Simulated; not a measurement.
**TaWC2: an axial (c/a) deformation path**

This session takes TaWC2 and sets out to look for other minima along an axial (c/a) path.

Method: DFT PBE, scalar-relativistic, plane waves, PAW.

3 further runs of the same task are left out: 3 that didn't finish.

## (1) Starting point

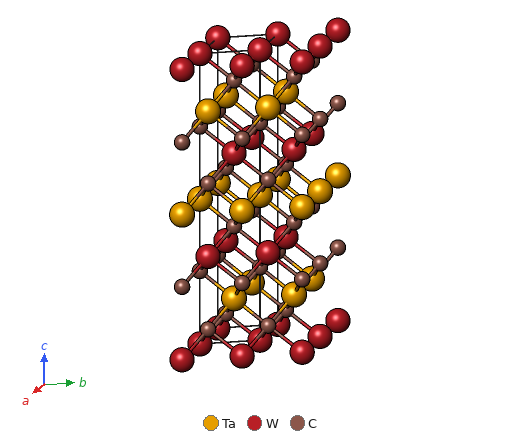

The starting structure, seen slightly off an axis (tantalum amber, tungsten red, carbon brown). 2×2×1 cells are drawn. Atoms on the faces are drawn again on the opposite ones. The cell drawn here is the conventional one.

Structure file:

```cif
data_structure
_symmetry_space_group_name_H-M 'R-3m:H'
_symmetry_Int_Tables_number 166
_cell_length_a 3.1319
_cell_length_b 3.1319
_cell_length_c 15.3006
_cell_angle_alpha 90.000
_cell_angle_beta 90.000
_cell_angle_gamma 120.000
_cell_volume 129.98
loop_
_atom_site_label
_atom_site_type_symbol
_atom_site_symmetry_multiplicity
_atom_site_Wyckoff_symbol
_atom_site_fract_x
_atom_site_fract_y
_atom_site_fract_z
_atom_site_occupancy
Ta1 Ta 3 b 0.66667 0.33333 0.83333 1
W1 W 3 a 0.00000 0.00000 0.00000 1
C1 C 6 c 0.00000 0.00000 0.74879 1
```

It goes back to an entry of the Materials Project, which need not be the stable form.

This cell was relaxed beforehand with the same method: volume 10.83 Å³/atom, gap on the mesh none (metal).

## (2) Zero of the scan

File input.yaml:

```yaml
crystal:
  lattice:
    - [1.5659614544, 0.9041082672, 5.1002135606]
    - [-1.5659614544, 0.9041082672, 5.1002135606]
    - [0.0, -1.8082165344, 5.1002135606]
  atoms:
    - { symbol: Ta, position: [0.5, 0.5, 0.5] }
    - { symbol: W, position: [0.0, 0.0, 0.0] }
    - { symbol: C, position: [0.7487916254, 0.7487916254, 0.7487916254] }
    - { symbol: C, position: [0.2512083746, 0.2512083746, 0.2512083746] }
basis:
  ecutwfc: 420
kpoints:
  mp_grid: { grid: [18, 18, 18] }
hamiltonian:
  xc: pbe
scf:
  occupations: { method: gaussian, width: 0.15 }
output:
  forces: true
  stress: true
  eigenvalues: true
```

The run is started by

```
$ dft run input.yaml --threads 1 --pin off --max-ram 2560MiB --backend cpu --events-out ev --progress --plain --runs-dir out
```

The program printed (excerpt; [...] marks lines left out):

```text
Warning: RAYON_NUM_THREADS=1 ignored (pool sized by the plan → 1); use --threads N
[...]
Pseudopotentials: kind: paw
Pseudopotential: Ta, paw, valence charge 13, recommended cutoff 420 eV (normal), Ta.paw
Pseudopotential: W, paw, valence charge 14, recommended cutoff 420 eV (normal), W.paw
Pseudopotential: C, paw, valence charge 4, recommended cutoff 420 eV (normal), C.paw
Functional definition: PBE
[...]
Crystal: 4 atoms, lattice volume = 43.325 Å³
Basis set: ecut = 420 eV, 833 PW (Γ), FFT grids on a1−a3, a2−a3, a3, exchange–correlation on 48×48×80 points (8 copies of the dense FFT grid, shifted against one another)
Bands: 22, of which v1, the nominal top of the filled ones, is band 18 counted from 1 (17 counted from 0)
Symmetry: 12 space group operations
Space group: R-3m (ITA 166), of the structure as read, at distance tolerance 3.5e-5 Å
k-points: 580 of 5832
[...]
SCF iter   1: F=—  HF=-20819.618260 eV  |F-HF|=—  |Δ(HF+E_count)|=         —  Δρ=5.70e-3  dr2=1.42e-2  ethr=1.77e-3  ⟨swp⟩=5.0  Hψ=56636  notcnv=0
[...]
SCF iter   6: F=-20819.615754 eV  HF=-20819.615754 eV  |F-HF|=3.90e-9  |Δ(HF+E_count)|=   1.37e-7  Δρ=7.27e-6  dr2=1.85e-8  ethr=2.86e-10  ⟨swp⟩=5.6  Hψ=51127  notcnv=0
[...]
SCF converged after 6 iterations
Free energy (F): -20819.615754 eV
[...]
E sigma→0 (E₀):  -20819.607114 eV
Entropy (-TS):   -0.017279 eV (-4.320 meV/atom)
Fermi energy:    20.872111 eV
[...]
--- Forces (eV/Å), atoms counted from 1 ---
  atom   1  Ta     0.00000000     0.00000000     0.00000000
  atom   2  W     -0.00000000     0.00000000     0.00000000
  atom   3  C      0.00000000     0.00000000     0.00405782
  atom   4  C      0.00000000    -0.00000000    -0.00405782
[...]
--- Stress (GPa, compression-positive) ---
        0.016641       0.000000      -0.000000
        0.000000       0.016641       0.000000
       -0.000000       0.000000      -0.004645
  P = ⅓ Tr σ = 0.0095 GPa (0.095 kbar)
--- Band table (eV; the first three rows and the last of 580) ---
  k-point 0: bands = ["-54.4091", "-48.1015", "-18.7157", "-18.5186", "-18.5186", "-14.7717", "-14.4009", "-14.4009", "5.5329", "10.0446", "11.5903", "14.7413", "14.7413", "18.6861", "18.6861", "18.7718", "20.0376", "20.0376", "20.0670", "20.6432", "20.6432", "22.7958"]
[...]
```

Run time: 25 s. Hardware: 1 thread of Arm Neoverse V1, shared host; peak memory 0.67 GiB.

Reference values: F = -20819.6158 eV; pressure 0.01 GPa; largest force 0.004 eV/Å; gap on the mesh none (metal).

## (3) Changed: ecutrho_ratio 9, mp_grid.grid [14, 14, 14]

Changes to input.yaml since step 2:

```diff
@@ -12,4 +12,5 @@
   ecutwfc: 420
+  ecutrho_ratio: 9
 kpoints:
-  mp_grid: { grid: [18, 18, 18] }
+  mp_grid: { grid: [14, 14, 14] }
 hamiltonian:
@@ -20,3 +21,3 @@
   forces: true
+  eigenvalues: true
   stress: true
-  eigenvalues: true
```

The run is started by

```
$ dft run input.yaml --threads 1 --pin off --max-ram 2560MiB --backend cpu --events-out ev --progress --plain --runs-dir out
```

The program printed (excerpt; [...] marks lines left out):

```text
Warning: RAYON_NUM_THREADS=1 ignored (pool sized by the plan → 1); use --threads N
[...]
[... 5 set-up lines as earlier in the session ...]
[...]
Crystal: 4 atoms, lattice volume = 43.325 Å³
Basis set: ecut = 420 eV, 833 PW (Γ), FFT grids on a1−a3, a2−a3, a3, exchange–correlation on 64×64×120 points (8 copies of the dense FFT grid, shifted against one another)
Bands: 22, of which v1, the nominal top of the filled ones, is band 18 counted from 1 (17 counted from 0)
[... 2 set-up lines as earlier in the session ...]
k-points: 288 of 2744
[...]
SCF iter   1: F=—  HF=-20819.619484 eV  |F-HF|=—  |Δ(HF+E_count)|=         —  Δρ=5.75e-3  dr2=1.44e-2  ethr=1.77e-3  ⟨swp⟩=5.0  Hψ=28109  notcnv=0
[...]
SCF iter   6: F=-20819.616952 eV  HF=-20819.616952 eV  |F-HF|=7.28e-11  |Δ(HF+E_count)|=   1.25e-8  Δρ=2.07e-6  dr2=1.29e-9  ethr=1.19e-10  ⟨swp⟩=2.6  Hψ=23159  notcnv=0
[...]
SCF converged after 6 iterations
Free energy (F): -20819.616952 eV
[...]
E sigma→0 (E₀):  -20819.608129 eV
Entropy (-TS):   -0.017646 eV (-4.411 meV/atom)
Fermi energy:    20.872085 eV
[...]
--- Forces (eV/Å), atoms counted from 1 ---
  atom   1  Ta    -0.00000000    -0.00000000     0.00000000
  atom   2  W      0.00000000     0.00000000     0.00000000
  atom   3  C     -0.00000000     0.00000000     0.02243270
  atom   4  C      0.00000000    -0.00000000    -0.02243270
[...]
--- Stress (GPa, compression-positive) ---
        0.047811       0.000000      -0.000000
        0.000000       0.047811       0.000000
       -0.000000       0.000000      -0.066819
  P = ⅓ Tr σ = 0.0096 GPa (0.096 kbar)
--- Band table (eV; the first three rows and the last of 288) ---
[... band rows left out ...]
[...]
```

Run time: 12 s. Hardware: 1 thread of Arm Neoverse V1, shared host; peak memory 0.53 GiB.

```
    run     ending  energy change  pressure (GPa)  gap (eV)  force (eV/Å)  cycles  time
 step 2  converged              0             0.0      0.00          0.00       6  25 s
variant  converged  -0.3 meV/atom             0.0      0.00          0.02       6  12 s
```

Changing the numerical grids and k-point mesh leaves the energy as it was (-0.3 meV/atom). Cost: 12 s against 25 s.

## (4) Next: an axial (c/a) deformation path

At fixed volume and fractional coordinates, lengths along (0.000, 0.000, 1.000) are scaled against those across it; ρ is that ratio over its starting value.

## (5) Point ρ = 0.850

Changes to input.yaml since step 2:

```diff
@@ -2,5 +2,5 @@
   lattice:
-    - [1.5659614544, 0.9041082672, 5.1002135606]
-    - [-1.5659614544, 0.9041082672, 5.1002135606]
-    - [0.0, -1.8082165344, 5.1002135606]
+    - [1.6531341313, 0.9544374357, 4.5765089088]
+    - [-1.6531341313, 0.9544374357, 4.5765089088]
+    - [0.0, -1.9088748714, 4.5765089088]
   atoms:
```

The run is started by

```
$ dft run input.yaml --threads 1 --pin off --max-ram 2560MiB --backend cpu --events-out ev --progress --plain --runs-dir out
```

The program printed (excerpt; [...] marks lines left out):

```text
Warning: RAYON_NUM_THREADS=1 ignored (pool sized by the plan → 1); use --threads N
[...]
[... 5 set-up lines as earlier in the session ...]
[...]
Crystal: 4 atoms, lattice volume = 43.325 Å³
Basis set: ecut = 420 eV, 867 PW (Γ), FFT grids on a1−a3, a2−a3, a3, exchange–correlation on 48×48×72 points (8 copies of the dense FFT grid, shifted against one another)
Bands: 22, of which v1, the nominal top of the filled ones, is band 18 counted from 1 (17 counted from 0)
[... 2 set-up lines as earlier in the session ...]
k-points: 580 of 5832
[...]
SCF iter   1: F=—  HF=-20818.904083 eV  |F-HF|=—  |Δ(HF+E_count)|=         —  Δρ=8.00e-3  dr2=3.05e-2  ethr=1.77e-3  ⟨swp⟩=5.0  Hψ=127137  notcnv=0
[...]
SCF iter   6: F=-20818.897364 eV  HF=-20818.897364 eV  |F-HF|=9.56e-9  |Δ(HF+E_count)|=   4.53e-8  Δρ=5.12e-6  dr2=1.59e-8  ethr=2.86e-10  ⟨swp⟩=8.8  Hψ=61067  notcnv=0
[...]
SCF converged after 6 iterations
Free energy (F): -20818.897364 eV
[...]
E sigma→0 (E₀):  -20818.887831 eV
Entropy (-TS):   -0.019067 eV (-4.767 meV/atom)
Fermi energy:    20.693127 eV
[...]
--- Forces (eV/Å), atoms counted from 1 ---
  atom   1  Ta     0.00000000     0.00000000     0.00000000
  atom   2  W     -0.00000000     0.00000000    -0.00000000
  atom   3  C      0.00000000    -0.00000000    -0.00450761
  atom   4  C     -0.00000000     0.00000000     0.00450761
[...]
--- Stress (GPa, compression-positive) ---
      -14.604973       0.000000       0.000000
        0.000000     -14.604973      -0.000000
        0.000000      -0.000000      33.146771
  P = ⅓ Tr σ = 1.3123 GPa (13.123 kbar)
--- Band table (eV; the first three rows and the last of 580) ---
[... band rows left out ...]
[...]
```

Wall time 36 s (1 thread of Arm Neoverse V1, shared host); peak memory 0.72 GiB.

## (6) Point ρ = 1.200

Changes to input.yaml since step 5:

```diff
@@ -2,5 +2,5 @@
   lattice:
-    - [1.6531341313, 0.9544374357, 4.5765089088]
-    - [-1.6531341313, 0.9544374357, 4.5765089088]
-    - [0.0, -1.9088748714, 4.5765089088]
+    - [1.4736261484, 0.8507984535, 5.7593816586]
+    - [-1.4736261484, 0.8507984535, 5.7593816586]
+    - [0.0, -1.7015969069, 5.7593816586]
   atoms:
```

The run is started by

```
$ dft run input.yaml --threads 1 --pin off --max-ram 2560MiB --backend cpu --events-out ev --progress --plain --runs-dir out
```

The program printed (excerpt; [...] marks lines left out):

```text
[...]
SCF converged after 6 iterations
Free energy (F): -20818.696062 eV
[...]
E sigma→0 (E₀):  -20818.684185 eV
Entropy (-TS):   -0.023754 eV (-5.939 meV/atom)
Fermi energy:    20.540121 eV
[...]
--- Forces (eV/Å), atoms counted from 1 ---
  atom   1  Ta     0.00000000     0.00000000     0.00000000
  atom   2  W      0.00000000     0.00000000     0.00000000
  atom   3  C      0.00000000    -0.00000000    -0.25418342
  atom   4  C      0.00000000     0.00000000     0.25418342
[...]
--- Stress (GPa, compression-positive) ---
       19.552751       0.000000       0.000000
        0.000000      19.552751      -0.000000
        0.000000      -0.000000     -32.521353
  P = ⅓ Tr σ = 2.1947 GPa (21.947 kbar)
--- Band table (eV; the first three rows and the last of 580) ---
  k-point 0: bands = ["-54.4943", "-48.0517", "-18.8169", "-18.4398", "-18.4398", "-14.7496", "-14.1814", "-14.1814", "5.5472", "9.2597", "11.2860", "16.0329", "16.0329", "16.9945", "19.0505", "19.2123", "19.2123", "20.7689", "20.7689", "20.9956", "20.9956", "22.3376"]
[...]
```

Run time: 35 s. Hardware: 1 thread of Arm Neoverse V1, shared host; peak memory 0.66 GiB.

## (7) Point ρ = 0.920

Changes to input.yaml since step 6:

```diff
@@ -2,5 +2,5 @@
   lattice:
-    - [1.4736261484, 0.8507984535, 5.7593816586]
-    - [-1.4736261484, 0.8507984535, 5.7593816586]
-    - [0.0, -1.7015969069, 5.7593816586]
+    - [1.6100960778, 0.9295894039, 4.8244400401]
+    - [-1.6100960778, 0.9295894039, 4.8244400401]
+    - [0.0, -1.8591788078, 4.8244400401]
   atoms:
```

The run is started by

```
$ dft run input.yaml --threads 1 --pin off --max-ram 2560MiB --backend cpu --events-out ev --progress --plain --runs-dir out
```

The program printed (excerpt; [...] marks lines left out):

```text
[...]
SCF converged after 6 iterations
Free energy (F): -20819.423280 eV
[...]
E sigma→0 (E₀):  -20819.414124 eV
Entropy (-TS):   -0.018311 eV (-4.578 meV/atom)
Fermi energy:    20.826403 eV
[...]
--- Forces (eV/Å), atoms counted from 1 ---
  atom   1  Ta    -0.00000000     0.00000000    -0.00000000
  atom   2  W     -0.00000000     0.00000000     0.00000000
  atom   3  C      0.00000000     0.00000000     0.04398212
  atom   4  C      0.00000000    -0.00000000    -0.04398212
[...]
--- Stress (GPa, compression-positive) ---
       -8.016993       0.000000       0.000000
        0.000000      -8.016993       0.000000
        0.000000       0.000000      17.344079
  P = ⅓ Tr σ = 0.4367 GPa (4.367 kbar)
--- Band table (eV; the first three rows and the last of 580) ---
  k-point 0: bands = ["-54.3677", "-48.1310", "-18.6674", "-18.5379", "-18.5379", "-14.7872", "-14.4830", "-14.4830", "5.5392", "10.4285", "11.7287", "14.2592", "14.2592", "18.2316", "18.2316", "19.5477", "19.8733", "19.8733", "20.4916", "20.7705", "20.7705", "23.2303"]
[...]
```

Wall time 25 s (1 thread of Arm Neoverse V1, shared host); peak memory 0.67 GiB.

## (8) Point ρ = 1.100

Changes to input.yaml since step 7:

```diff
@@ -2,5 +2,5 @@
   lattice:
-    - [1.6100960778, 0.9295894039, 4.8244400401]
-    - [-1.6100960778, 0.9295894039, 4.8244400401]
-    - [0.0, -1.8591788078, 4.8244400401]
+    - [1.5169927531, 0.8758361744, 5.4347989782]
+    - [-1.5169927531, 0.8758361744, 5.4347989782]
+    - [0.0, -1.7516723488, 5.4347989782]
   atoms:
@@ -22 +22,5 @@
   eigenvalues: true
+  write_density: true
+  write_potential: true
+  elf: true
+  volumetric_format: npy
```

The run is started by

```
$ dft run input.yaml --threads 1 --pin off --max-ram 2560MiB --backend cpu --events-out ev --progress --plain --runs-dir out
```

The program printed:

```text
Warning: RAYON_NUM_THREADS=1 ignored (pool sized by the plan → 1); use --threads N
basis.fft_grid_basis auto: the FFT boxes are laid along the combinations [[1, -1, 0], [0, 1, 0], [0, -1, 1]] of the cell's own vectors, 3.034, 5.710 and 3.034 Å long. The dense box has 24×40×24 points. Along the cell's own vectors, as sized, it would have 40×40×40, 2.78 times as many. Of the 12 symmetry operations that the crystal satisfies within crystal.symmetry.tolerance (time reversal apart; of a slab, those that keep its plane) the dense box along the cell's own vectors carries 12, and the one as laid loses 8 of those. basis.fft_grid_basis: typed keeps the cell's own vectors: state it where this run's energies or levels are differenced outside the engine with another run's, or held beside a run that keeps those vectors. Those combinations have planes normal to reciprocal vector 3, as the cell's own vectors have. Each planar average written beside output.write_density, output.write_potential has a row for each plane of the box: 24. The volumetric files lie along those combinations, not along the cell's own vectors: a cube or XSF file states them, and fields.json those of NumPy files.
Engine: dft, aarch64-unknown-linux-gnu
[... 5 set-up lines as earlier in the session ...]
  parameter kappa = 0.804
  parameter beta = 0.06672455060314922
  exchange = pbe_x(kappa = kappa, mu = beta*pi^2/3)
  correlation = pbe_c(beta = beta)
Crystal: 4 atoms, lattice volume = 43.325 Å³
Basis set: ecut = 420 eV, 829 PW (Γ), FFT grids on a1−a2, a2, −a2+a3, exchange–correlation on 48×80×48 points (8 copies of the dense FFT grid, shifted against one another)
Bands: 22, of which v1, the nominal top of the filled ones, is band 18 counted from 1 (17 counted from 0)
[... 2 set-up lines as earlier in the session ...]
k-points: 580 of 5832
Non-local potential: Ta, projectors of the file, l = 0: 3, l = 1: 2, l = 2: 2, l = 3: 1
Non-local potential: W, projectors of the file, l = 0: 3, l = 1: 2, l = 2: 2, l = 3: 1
Non-local potential: C, projectors of the file, l = 0: 2, l = 1: 2, l = 2: 1
PAW form: soft (Blöchl's): semilocal exchange-correlation on the pseudo side does not see the compensation charge
PAW one-centre angular grid: Ta, 590 points (default); XC on 64 Gauss nodes
PAW one-centre angular grid: W, 590 points (default); XC on 64 Gauss nodes
PAW one-centre angular grid: C, 110 points (default); XC on 64 Gauss nodes
Initial density: superposition of atomic densities (neutral atoms: chi_scale 0, normalization atom), corrected by the library's trained network
Initial wavefunctions: pseudopotential atomic-orbital guess
Functional: x = pbe(κ = 0.804, μ = 0.2195149727645171), c = pbe(β = 0.06672455060314922)
SCF iter   1: F=—  HF=-20819.360819 eV  |F-HF|=—  |Δ(HF+E_count)|=         —  Δρ=5.78e-3  dr2=1.55e-2  ethr=1.77e-3  ⟨swp⟩=5.0  Hψ=56983  notcnv=0
preconditioner: auto → Kerker (q_TF=auto, 2.633 Å⁻¹)  [metal: Δε(μ)=0.001 eV  Ē_g=8.183 eV  σ=0.150 eV  W_gap=0.00  n_scr=16 (ndim 8)  ℏωp=24.6 eV  f_vac=0.000  D(μ)=1.50/eV (n_scr^D=10)]
SCF iter   2: F=—  HF=-20819.358955 eV  |F-HF|=—  |Δ(HF+E_count)|=   1.86e-3  Δρ=2.96e-3  dr2=3.81e-3  ethr=4.42e-5  ⟨swp⟩=1.0  Hψ=17403  notcnv=0
SCF iter   3: F=—  HF=-20819.358543 eV  |F-HF|=—  |Δ(HF+E_count)|=   4.12e-4  Δρ=3.98e-4  dr2=3.46e-5  ethr=1.09e-5  ⟨swp⟩=2.0  Hψ=18131  notcnv=0
SCF iter   4: F=—  HF=-20819.358553 eV  |F-HF|=—  |Δ(HF+E_count)|=   9.48e-6  Δρ=5.62e-5  dr2=1.02e-6  ethr=9.89e-8  ⟨swp⟩=2.6  Hψ=20091  notcnv=0
iter 5 did not close the SCF: its close was put off for the readings that it lacked (scf_convergence_deferred on its scf_iter line)
SCF iter   5: F=-20819.358553 eV  HF=-20819.358553 eV  |F-HF|=9.08e-9  |Δ(HF+E_count)|=   1.94e-7  Δρ=1.13e-5  dr2=5.33e-8  ethr=2.91e-9  ⟨swp⟩=2.4  Hψ=18297  notcnv=0
SCF iter   6: F=-20819.358553 eV  HF=-20819.358553 eV  |F-HF|=6.58e-10  |Δ(HF+E_count)|=   5.98e-9  Δρ=2.12e-6  dr2=1.77e-9  ethr=1.52e-10  ⟨swp⟩=6.4  Hψ=77911  notcnv=0
SCF 1 converged in 6 iterations: F = -20819.358553 eV  dr2 = 1.77e-9
SCF converged after 6 iterations
Free energy (F): -20819.358553 eV
Harris-Foulkes:  -20819.358553 eV  (|F-HF|=6.58e-10)
Internal energy: -20819.341614 eV  (E = F + TS)
E sigma→0 (E₀):  -20819.350084 eV
Entropy (-TS):   -0.016939 eV (-4.235 meV/atom)
Fermi energy:    20.792662 eV
--- Per-component energies (eV) ---
  E_band       = -129.641284
  E_kinetic    = 997.863327
  E_local      = -1227.137272  (includes V_loc(G=0)·N_el)
  E_nonlocal   = 67.208897
  E_hartree    = 424.377577
  E_xc         = -583.916583
  E_vxc        = -565.235939  (∫ρ·V_xc dr)
  E_paw        = -17157.142841  (= ΣΔE_a)
  E_vpaw       = -251.095022  (= ΣTr[D̂ρ^β])
  E_aug_tail   = 0.000100  (compensation charges beyond the density's cutoff)
  E_ewald      = -3340.594819
  E_smearing   = -0.016939  (= −TS)
  E_closure    = 0.000000  (closes the sum)
  Σ components = -20819.358553   (vs F -20819.358553, Δ=0.00e0)
--- Forces (eV/Å), atoms counted from 1 ---
  atom   1  Ta     0.00000000     0.00000000    -0.00000000
  atom   2  W      0.00000000     0.00000000    -0.00000000
  atom   3  C      0.00000000     0.00000000    -0.06158870
  atom   4  C      0.00000000    -0.00000000     0.06158870
  max |Σ_I F_I| component: 6.94e-18 eV/Å
--- Stress (GPa, compression-positive) ---
       10.574455       0.000000       0.000000
        0.000000      10.574455       0.000000
        0.000000       0.000000     -19.503614
  P = ⅓ Tr σ = 0.5484 GPa (5.484 kbar)
--- Band table (eV; the first three rows and the last of 580) ---
  k-point 0: bands = ["-54.4544", "-48.0793", "-18.7785", "-18.4795", "-18.4795", "-14.7686", "-14.2977", "-14.2977", "5.5375", "9.6262", "11.4352", "15.3853", "15.3853", "17.8421", "19.0519", "19.0519", "19.5435", "20.3603", "20.3603", "20.7306", "20.7306", "22.4552"]
  k-point 1: bands = ["-54.4534", "-48.0777", "-18.7754", "-18.4962", "-18.4833", "-14.7651", "-14.3217", "-14.3031", "5.6200", "9.5673", "11.5472", "15.3903", "15.4308", "17.8647", "18.6441", "18.9620", "18.9963", "20.0704", "20.2115", "21.2233", "21.6813", "22.4529"]
  k-point 2: bands = ["-54.4506", "-48.0734", "-18.7662", "-18.5442", "-18.4944", "-14.7547", "-14.3901", "-14.3183", "5.8614", "9.4193", "11.8541", "15.3905", "15.5587", "17.5818", "17.9201", "18.3015", "18.6275", "20.0546", "20.5412", "21.8083", "21.9914", "22.5796"]
  k-point 579: bands = ["-54.4544", "-48.0793", "-18.7668", "-18.4795", "-18.4795", "-14.7921", "-14.2979", "-14.2979", "6.8753", "7.1339", "14.4326", "14.7393", "16.2801", "16.2801", "17.0326", "17.0326", "20.1316", "20.1316", "21.0783", "21.3617", "21.3617", "21.5641"]
```

Wall time 38 s (1 thread of Arm Neoverse V1, shared host); peak memory 0.65 GiB.

The maps below are laid out on this run's own conventional cell (a, b, c = 3.034, 3.034, 16.304 Å).

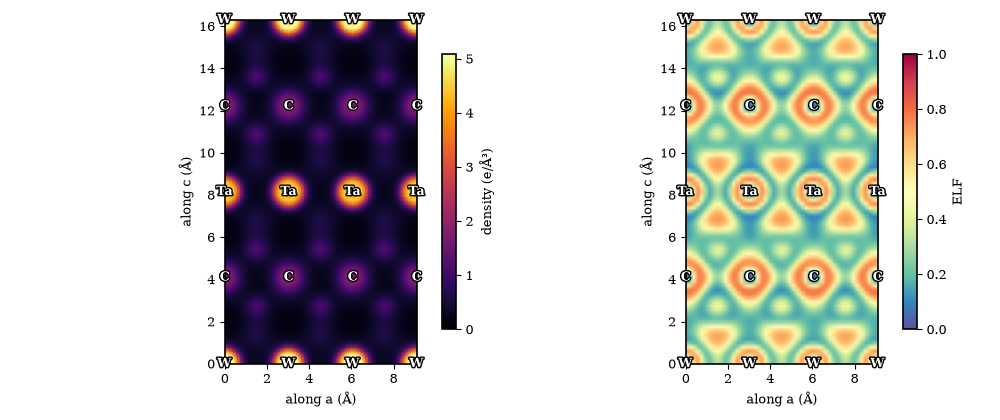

Density (left) and ELF (right) in a lattice plane of the grid's cell (edges 3.03 and 16.30 Å, at 0.000 of the third edge), which holds Ta and W and C. Only atoms in the plane are labelled. Both are smooth fields of the valence electrons: close to the nuclei they are not physical.

Outside the cores ELF peaks at 0.79 in the shell around C, 0.7 Å from C.

(Part 1 of 2 ends here.)
